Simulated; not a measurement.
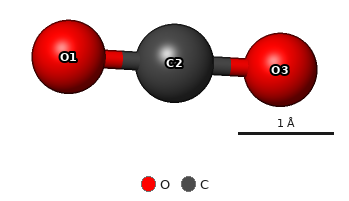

Fig. 1: The input geometry (ball-and-stick view, seen at a tilt; atoms are numbered from 1 in the order of the input).

## Run report: CO2, geometry relaxation

The run: geometry relaxation of CO2. Method and program: RKS PBE0-D4/def2-TZVP.

Figures and captions count atoms from 1; the log counts them from 0 in places.

Input
```yaml
crystal:
  periodic: [false, false, false]
  atoms:
    - {symbol: O, position_ang: [-0.344549, -0.669946, -2.990390]}
    - {symbol: C, position_ang: [-0.025711, 0.280381, -2.414137]}
    - {symbol: O, position_ang: [0.293465, 1.231902, -1.837985]}
basis:
  gaussian: {orbitals: def2-TZVP}
hamiltonian: {xc: pbe0, dispersion: d4}
relax: {f_tol: 0.005, max_steps: 200}
```

Run as:
```bash
dft run in.yaml --threads 4 --pin off --events-out ev --progress --plain --max-ram 9574MiB
```

What the program printed
```
Functional definition: PBE0
  name "PBE0"
  cite "Adamo & Barone, J. Chem. Phys. 110, 6158 (1999) doi:10.1063/1.478522"
  cite "Perdew, Burke & Ernzerhof, Phys. Rev. Lett. 77, 3865 (1996) doi:10.1103/PhysRevLett.77.3865"
  parent pbe
  parameter a = 0.25
  parameter kappa = 0.804
  parameter beta = 0.06672455060314922
  exchange = (1 - a)*pbe_x(kappa = kappa, mu = beta*pi^2/3) + a*exact_x
  correlation = pbe_c(beta = beta)
482 factors; their error is unknown
mean field evaluation 1: about -5125.1488 eV, gradient 4.7e1 eV
mean field evaluation 2: about -5121.0885 eV, gradient 6.9e1 eV
mean field evaluation 4: about -5128.4135 eV, gradient 7.2e-1 eV
mean field evaluation 8: about -5128.4156 eV, gradient 9.0e-3 eV
mean field evaluation 16: about -5128.4364 eV, gradient 1.0e-5 eV
mean field -5128.43640472 eV, -188.4665616945 hartree, gradient 1.0e-5 eV, S^2 0.000000; 0 other end points of the search recorded, 0 dependent functions left out
the calculation of the forces begins
reference -5128.43641965 eV, -188.4665622430 hartree; 11, 11 occupied and 82, 82 virtual orbitals, 482 factors
relax step   1: F+E_penalty+E_count = -5128.45815620 eV  Δ(F+E_penalty+E_count) = +0.000e0 eV  max|allowed force component| = 8.410e-2 eV/Å  Δτ_max = 0.0000 Å  (25 SCF iters, accepted)
these checks for a lower state are left out or cut short: starts, cluster_reference, orbital_swaps, neighbouring_geometries, increment
482 factors; their error is unknown
mean field -5128.43643024 eV, -188.4665626324 hartree, gradient 2.2e-5 eV, S^2 0.000000; 0 other end points of the search recorded, 0 dependent functions left out
the calculation of the forces begins
reference -5128.43644517 eV, -188.4665631808 hartree; 11, 11 occupied and 82, 82 virtual orbitals, 482 factors
relax step   2: F+E_penalty+E_count = -5128.45818160 eV  Δ(F+E_penalty+E_count) = -2.540e-5 eV  max|allowed force component| = 1.528e-2 eV/Å  Δτ_max = 0.0003 Å  (30 SCF iters, accepted)
these checks for a lower state are left out or cut short: starts, cluster_reference, orbital_swaps, neighbouring_geometries, increment
482 factors; their error is unknown
mean field evaluation 32: about -5128.4364 eV, gradient 1.3e-5 eV
mean field -5128.43643155 eV, -188.4665626804 hartree, gradient 1.3e-5 eV, S^2 0.000000; 0 other end points of the search recorded, 0 dependent functions left out
the calculation of the forces begins
reference -5128.43644647 eV, -188.4665632288 hartree; 11, 11 occupied and 82, 82 virtual orbitals, 482 factors
relax step   3: F+E_penalty+E_count = -5128.45818286 eV  Δ(F+E_penalty+E_count) = -1.265e-6 eV  max|allowed force component| = 1.538e-3 eV/Å  Δτ_max = 0.0002 Å  (30 SCF iters, accepted)
```

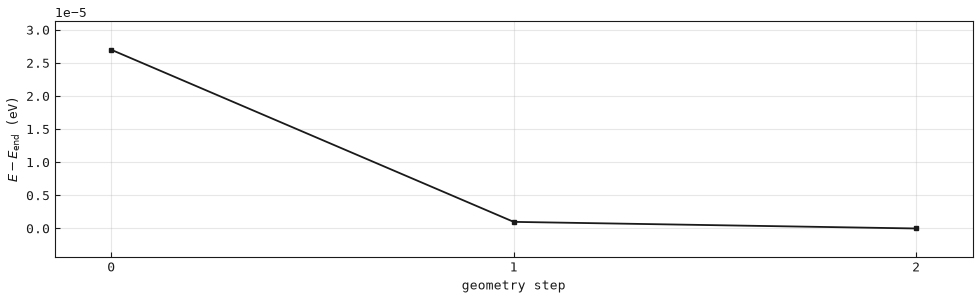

Fig. 2: Progress of the relaxation, step by step (the first geometry is step 0 here and step 1 in the log). The atoms keep their places after the best rigid fit (all moves are under 0.005 Å). After 2 geometry steps the energy has fallen by next to nothing (0.0 eV). The largest force component goes from 0.084 to 0.0015 eV/Å.

```
482 factors; their error is unknown
mean field -5128.43643155 eV, -188.4665626804 hartree, gradient 2.2e-5 eV, S^2 0.000000; 1 other end points of the search recorded, 0 dependent functions left out
the calculation of the forces begins
reference -5128.43644647 eV, -188.4665632288 hartree; 11, 11 occupied and 82, 82 virtual orbitals, 482 factors
Total energy: -5128.45819779 eV, -188.4673625749 hartree
Atom 0 at    -0.344624    -0.670201    -2.990407 Å, force     0.000511     0.001525     0.000916 eV/Å
Atom 1 at    -0.025598     0.280779    -2.414171 Å, force     0.000006     0.000014     0.000024 eV/Å
Atom 2 at     0.293428     1.231759    -1.837934 Å, force    -0.000517    -0.001539    -0.000941 eV/Å
Dipole moment:    -0.000000    -0.000000    -0.000001 e Å
```

Trajectory as extended XYZ (Å, eV, eV/Å), 3 frames, from step=1 to step=3
```
3
Properties=species:S:1:pos:R:3:forces:R:3 step=1 energy=-5128.45816
O    -0.3445   -0.6699   -2.9904   -0.0155  -0.0470  -0.0254
C    -0.0257    0.2804   -2.4141    0.0277   0.0841   0.0447
O     0.2935    1.2319   -1.8380   -0.0122  -0.0371  -0.0193
3
Properties=species:S:1:pos:R:3:forces:R:3 step=2 energy=-5128.45818
O    -0.3446   -0.6701   -2.9905   -0.0024  -0.0078  -0.0022
C    -0.0256    0.2806   -2.4140    0.0047   0.0153   0.0041
O     0.2934    1.2318   -1.8380   -0.0023  -0.0075  -0.0019
3
Properties=species:S:1:pos:R:3:forces:R:3 step=3 energy=-5128.45818
O    -0.3446   -0.6702   -2.9904    0.0005   0.0015   0.0009
C    -0.0256    0.2808   -2.4142    0.0000   0.0000   0.0000
O     0.2934    1.2318   -1.8379   -0.0005  -0.0015  -0.0009
```

Key numbers

```csv
quantity,value
outcome,converged
total energy,−5128.4582 eV
mean-field energy,−5128.4364 eV
dispersion energy,−0.0218 eV
SCF solution under orbital rotations,stable
largest force (length of the vector) at the end,0.002 eV/Å
dipole moment,0.00 D
hardware,"4 threads of Arm Neoverse V2, 23 GiB of memory available, shared host"
wall time,1.4 s (CPU time 4.5 s)
peak memory,0.5 GiB
```
